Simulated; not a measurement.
**TaHBr2: a trial structure relaxed**

The task: take a trial cell of TaHBr2 to zero force and stress.

Program: an electronic-structure code. Level of theory: DFT PBE, scalar-relativistic, plane waves, PAW. These are calculated values, not measurements.

### Step 1. The structure to begin with

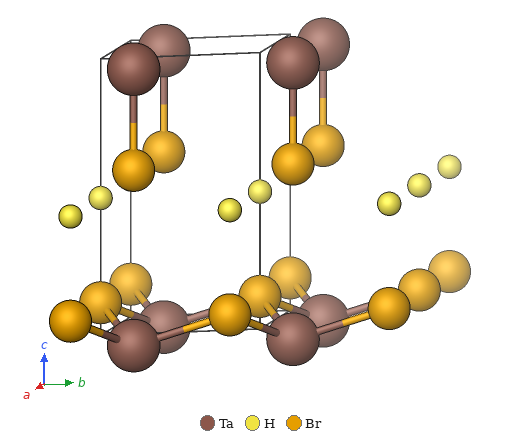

Start, viewed slightly off an axis; tantalum brown, hydrogen yellow, bromine amber. 2×2×1 cells are drawn. Atoms on the faces are drawn again on the opposite ones.

As a file:

```xyz
4
Lattice="4.1824 0.0000 0.0000 -2.0912 3.6221 0.0000 0.0000 0.0000 6.8696" Properties=species:S:1:pos:R:3 pbc="T T T"
Ta    2.0912    1.2074    6.8672
H     0.0000    0.0000    3.4121
Br    0.0000    0.0000    0.8093
Br    2.0912    1.2074    4.3543
```

A structure generator made this guess: species swapped into a database cell of MnZnS2 (P3m1, No. 156), with H on the Mn sites, Ta on the Zn sites and Br on the S sites. Its size is a rough estimate.

### Step 2. A first look at the guess

input.yaml

```yaml
crystal:
  lattice:
    - [4.18244786, 0.0, 0.0]
    - [-2.09122393, 3.62210609, 0.0]
    - [0.0, 0.0, 6.86964812]
  atoms:
    - { symbol: Ta, position: [0.66666667, 0.33333333, 0.99964863] }
    - { symbol: H, position: [0.0, 0.0, 0.49668854] }
    - { symbol: Br, position: [0.0, 0.0, 0.11781088] }
    - { symbol: Br, position: [0.66666667, 0.33333333, 0.63385195] }
basis:
  ecutwfc: 420
kpoints:
  mp_grid: { grid: [6, 6, 4] }
hamiltonian:
  xc: pbe
scf:
  occupations: { method: gaussian, width: 0.1 }
  lower_state_search: "off"
output:
  forces: true
  stress: true
  eigenvalues: true
```

Run with:

```sh
> dft run input.yaml --threads 1 --pin off --max-ram 2560MiB --backend cpu --events-out ev --progress --plain --runs-dir out
```

The program printed (excerpt; [...] marks lines left out):

```text
Warning: RAYON_NUM_THREADS=1 ignored (pool sized by the plan → 1); use --threads N
[...]
Pseudopotentials: kind: paw
Pseudopotential: Ta, paw, valence charge 13, recommended cutoff 420 eV (normal), Ta.paw
Pseudopotential: H, paw, valence charge 1, recommended cutoff 420 eV (normal), H.paw
Pseudopotential: Br, paw, valence charge 7, recommended cutoff 420 eV (normal), Br.paw
Functional definition: PBE
[...]
Crystal: 4 atoms, lattice volume = 104.070 Å³
Basis set: ecut = 420 eV, 1985 PW (Γ), exchange–correlation on 60×60×96 points (8 copies of the dense FFT grid, shifted against one another)
Bands: 18, of which v1, the nominal top of the filled ones, is band 14 counted from 1 (13 counted from 0)
Symmetry: 6 space group operations
[...]
E sigma→0 (E₀):  -15511.022395 eV
Entropy (-TS):   -0.033750 eV (-8.437 meV/atom)
Fermi energy:    5.651798 eV
[...]
--- Forces (eV/Å), atoms counted from 1 ---
  atom   1  Ta     0.00000000    -0.00000000    -2.31085365
  atom   2  H      0.00000000     0.00000000     0.01176044
  atom   3  Br     0.00000000    -0.00000000     1.05882859
  atom   4  Br     0.00000000     0.00000000     1.24030121
[...]
--- Stress (GPa, compression-positive) ---
       -2.645091       0.000000       0.000000
        0.000000      -2.645091       0.000000
        0.000000       0.000000      -3.986758
  P = ⅓ Tr σ = -3.0923 GPa (-30.923 kbar)
--- Band table (eV; the first three rows and the last of 24) ---
  k-point 0: bands = ["-63.2793", "-29.9219", "-29.7786", "-29.7786", "-12.3847", "-10.1763", "-0.9061", "-0.9061", "-0.7426", "0.8703", "2.6595", "2.6595", "4.5515", "5.5784", "5.5784", "6.2446", "7.3700", "8.3623"]
[...]
```

Run time: 4.8 s. Hardware: 1 thread of Arm Neoverse V1, shared host; peak memory 0.32 GiB.

Read-out: pressure -3.1 GPa, largest force 2.31 eV/Å, gap on this mesh none (metal). A cheap, loose relaxation comes first.

### Step 3. Spin check on a coarse mesh

Edit input.yaml of step 2 so:

```diff
@@ -6,3 +6,3 @@
   atoms:
-    - { symbol: Ta, position: [0.66666667, 0.33333333, 0.99964863] }
+    - { symbol: Ta, position: [0.66666667, 0.33333333, 0.99964863], spin: 1.0 }
     - { symbol: H, position: [0.0, 0.0, 0.49668854] }
@@ -23 +23,4 @@
   eigenvalues: true
+  populations: true
+magnetization:
+  spin_polarized: true
```

Run with:

```sh
> dft run input.yaml --threads 1 --pin off --max-ram 2560MiB --backend cpu --events-out ev --progress --plain --runs-dir out
```

The program printed (excerpt; [...] marks lines left out):

```text
[...]
SCF converged after 23 iterations
Magnetization: 1.9245 μB (14.9623 up, 13.0377 down)
Absolute magnetization: 1.9642 μB (∫|ρ↑−ρ↓|, with the PAW one-centre terms)
Spin contamination: 0.0528 ħ² per cell (⟨S²⟩ above its minimum at these occupations)
[...]
  k-point 0 ↑: bands = ["-63.1884", "-29.9590", "-29.7591", "-29.7591", "-12.3043", "-10.1183", "-0.8494", "-0.8494", "-0.8266", "0.8302", "2.6637", "2.6637", "3.6752", "5.3205", "5.3205", "5.9347", "7.3045", "8.3745", "8.3745"]
[...]
--- Löwdin populations: 4 sites ---
  site symbol       q [e]    m [muB]
     0     Ta     12.6923     1.2075
     1      H      1.1386     0.6307
     2     Br      6.8119    -0.0245
     3     Br      7.0900     0.0665
  spilling = 0.009543 (of n_electrons = 28.000000)
```

Run time: 20 s. Hardware: 1 thread of Arm Neoverse V1, shared host; peak memory 0.36 GiB.

Per atom:

```csv
atom,moment in the atom's sphere (μB),Löwdin electrons
Ta1,0.68,12.69
H2,0.54,1.14
Br3,0.01,6.81
Br4,0.07,7.09
```

The Löwdin counts miss 0.27 of the 28 electrons, which the atomic orbitals do not span, so they are no charges.

The same cell is solved with trial moments on Ta. The largest site moment that stays is 0.68 μB and the cell's total 1.92 μB. The workflow keeps spin only above 0.25 μB on a site, so spin is kept from here on.

[end of part 1 of 4]
